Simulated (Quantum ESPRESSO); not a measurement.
# CrCl3: orders under biaxial strain, part 2 of 2

How does biaxial strain change the magnetic state of CrCl3?

Quantum ESPRESSO 7.5; PBE with U = 3.5 eV on Cr d (ortho-atomic projectors); plane waves with GBRV 1.5 PBE potentials, no spin-orbit coupling.

So far, absolute magnetization (μB): step 2 (biaxial 0.96, ferro ++) 6.81; step 3 (biaxial 0.96, antiferro +-) 6.71.

### Step 5. Biaxial 1.04, ferro ++

Input file pw.in:

```
&CONTROL
  calculation = 'scf'
  prefix = 'pwscf'
  outdir = './tmp'
  pseudo_dir = './pseudo'
  disk_io = 'nowf'
  tprnfor = .true.
  tstress = .true.
/
&SYSTEM
  ibrav = 0
  nat = 8
  ntyp = 2
  ecutwfc = 40
  ecutrho = 280
  nbnd = 50
  occupations = 'smearing'
  smearing = 'fd'
  degauss = 0.00367493
  nspin = 2
  starting_magnetization(1) = 0.2143
  starting_magnetization(2) = 0
/
&ELECTRONS
  conv_thr = 1.6d-08
  electron_maxstep = 150
  mixing_beta = 0.3
/
ATOMIC_SPECIES
Cr     51.9961 cr_pbe_v1.5.uspp.F.UPF
Cl     35.4500 cl_pbe_v1.4.uspp.F.UPF
CELL_PARAMETERS bohr
   5.8921230314    3.4018188183   11.2660490109
  -5.8921230314    3.4018188183   11.2660490109
   0.0000000000   -6.8036376366   11.2660490109
ATOMIC_POSITIONS crystal
Cr      0.3334694100    0.3334694100    0.3334694100
Cr      0.6665305900    0.6665305900    0.6665305900
Cl      0.7189922000    0.0743753200    0.4306540800
Cl      0.9256246800    0.5693459200    0.2810078000
Cl      0.0743753200    0.4306540800    0.7189922000
Cl      0.5693459200    0.2810078000    0.9256246800
Cl      0.2810078000    0.9256246800    0.5693459200
Cl      0.4306540800    0.7189922000    0.0743753200
K_POINTS automatic
4 4 4 0 0 0
HUBBARD {ortho-atomic}
U Cr-3d 3.5000
```

The run is started by

```bash
OMP_NUM_THREADS=1 mpirun -n 4 pw.x -nk 4 -in pw.in > pw.out
```

Log:

```text
     [... lines left out ...]
Program PWSCF v.7.5 starts
     [... lines left out ...]
     number of atoms/cell      =            8
     [... lines left out ...]
     number of electrons       =        70.00
     number of Kohn-Sham states=           50
     kinetic-energy cutoff     =      40.0000  Ry
     charge density cutoff     =     280.0000  Ry
     scf convergence threshold =      1.6E-08
     [... lines left out ...]
      6 Sym. Ops., with inversion, found
     [... lines left out ...]
     number of k points=    14  Fermi-Dirac smearing, width (Ry)=  0.0037
     [... lines left out ...]
     iteration # 14     ecut=    40.00 Ry     beta= 0.30
     [... lines left out ...]
     Magnetic moment per site  (integrated on atomic sphere of radius R)
     atom   1 (R=0.143)  charge= 11.7421  magn=  2.9378
     atom   2 (R=0.143)  charge= 11.7421  magn=  2.9378
     atom   3 (R=0.143)  charge=  5.2696  magn= -0.0807
     atom   4 (R=0.143)  charge=  5.2696  magn= -0.0807
     atom   5 (R=0.143)  charge=  5.2696  magn= -0.0807
     atom   6 (R=0.143)  charge=  5.2696  magn= -0.0807
     atom   7 (R=0.143)  charge=  5.2696  magn= -0.0807
     atom   8 (R=0.143)  charge=  5.2696  magn= -0.0807
     [... lines left out ...]
     Tr[ns(  1)] (up, down, total) =   3.73589  0.46513  4.20102
     [... lines left out ...]
     Tr[ns(  2)] (up, down, total) =   3.73589  0.46513  4.20102
     [... lines left out ...]
     the Fermi energy is     3.1425 ev
!    total energy              =    -551.15039888 Ry
     estimated scf accuracy    <          1.6E-09 Ry
     smearing contrib. (-TS)   =      -0.00000000 Ry
     [... lines left out ...]
     total magnetization       =     6.00 Bohr mag/cell
     absolute magnetization    =     7.33 Bohr mag/cell
     convergence has been achieved in  14 iterations
     [... lines left out ...]
     Total force =     0.025724     Total SCF correction =     0.000058
     [... lines left out ...]
          total   stress  (Ry/bohr**3)                   (kbar)     P=      -15.53
     [... lines left out ...]
```

Wall time 2.1 min (4 MPI ranks of Arm Neoverse V1, shared host); peak memory 1.1 GiB; 8.3 min of CPU time.

Read from the output:

| Property | Result |
| --- | --- |
| smearing term TS | 2.49e-10 eV |
| pressure | -1.552 GPa |
| magnetization | 6 μB |
| absolute magnetization | 7.326 μB |
| final state | ferromagnetic |
| largest moment | 2.938 μB |

### Step 6. Trends

The runs not shown differ from these in the moved quantity alone.

States, by row:

| biaxial | ferro ++ | antiferro +- | no spin polarisation |
| --- | --- | --- | --- |
| 0.96 | ferromagnetic | antiferromagnetic | non-magnetic |
| 0.98 | ferromagnetic | antiferromagnetic | non-magnetic |
| 1 | ferromagnetic | antiferromagnetic | non-magnetic |
| 1.02 | ferromagnetic | antiferromagnetic | non-magnetic |
| 1.04 | ferromagnetic | antiferromagnetic | non-magnetic |

Table of largest site moment by biaxial:

| biaxial (factor) | ferro ++ (μB) | antiferro +- (μB) |
| --- | --- | --- |
| 0.9600 | 2.73 | 2.70 |
| 0.9800 | 2.78 | 2.75 |
| 1.0000 | 2.83 | 2.80 |
| 1.0200 | 2.88 | 2.85 |
| 1.0400 | 2.94 | 2.91 |

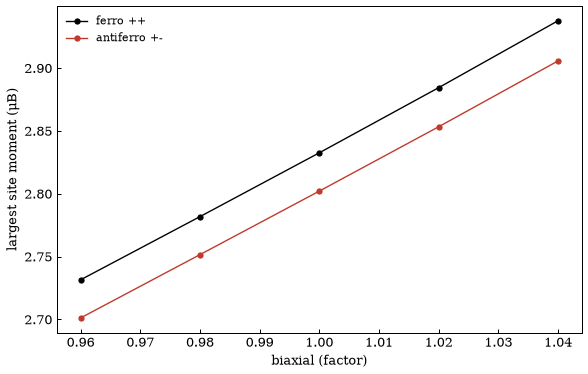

Largest site moment against biaxial.

Energy less that of the parallel start against biaxial; values in meV a seeded atom:

| biaxial (factor) | antiferro +- | no spin polarisation |
| --- | --- | --- |
| 0.9600 | 9.48 | 3618 |
| 0.9800 | 14.5 | 3741 |
| 1.0000 | 18.0 | 3851 |
| 1.0200 | 20.4 | 3948 |
| 1.0400 | 22.4 | 4037 |

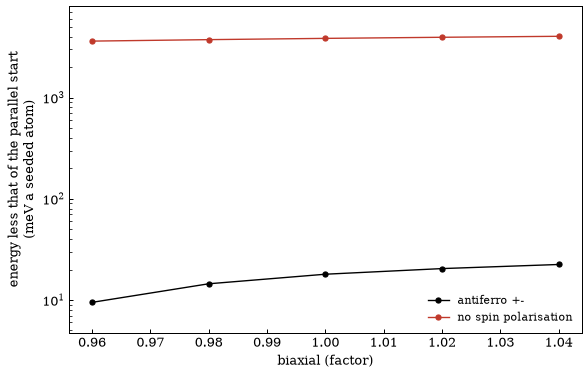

Energy less that of the parallel start, plotted against biaxial.

The energy over the lowest by biaxial; values in meV an atom:

| biaxial (factor) | ferro ++ | antiferro +- | no spin polarisation |
| --- | --- | --- | --- |
| 0.9600 | 81.3 | 83.6 | 986 |
| 0.9800 | 35.0 | 38.6 | 970 |
| 1.0000 | 8.89 | 13.4 | 972 |
| 1.0200 | 0 | 5.11 | 987 |
| 1.0400 | 5.79 | 11.4 | 1015 |

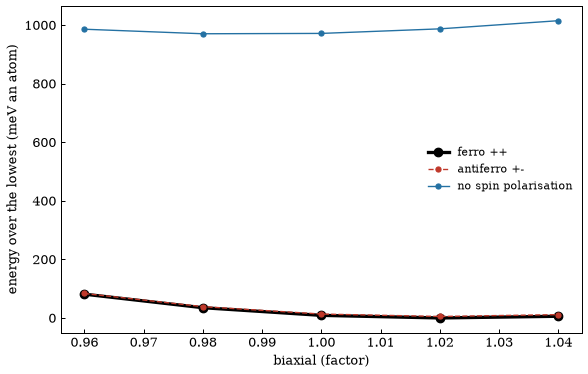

Energy over the lowest, plotted against biaxial.

### Step 7. Results

| Item | Value |
| --- | --- |
| moment, parallel start | 2.73 to 2.94 μB |
| states met from these starts | antiferromagnetic and ferromagnetic |

**Reading.** The moment of the parallel start goes from 2.73 μB at 0.96 to 2.94 μB at 1.04. The net moment of the cell goes from 6 to 6 μB. The radius of the spheres follows the nearest distance, so part of the change of the site moments is the spheres'. The largest moment of the start antiferro +- lies between 2.70 and 2.91 μB. The start antiferro +- lies over the parallel one at every finished point, by 9.48 to 22.4 meV a seeded atom.

[Logs and program files are shortened in this print: banners, set-up blocks, solver, clock and traceback lines can be left out without a mark of their own.]

[Logs are printed without paths, hosts, clocks, repeated set-up lines and the standing remarks that a program may print on its own settings, such as how far it seeks lower states.]

[Hosts, paths, dates, database ids (printed as entryN), source tags and the programs' standing remarks are cut or masked in the printed files.]

[Where a cell is said to come from a database of computed structures, the database is the Materials Project.]
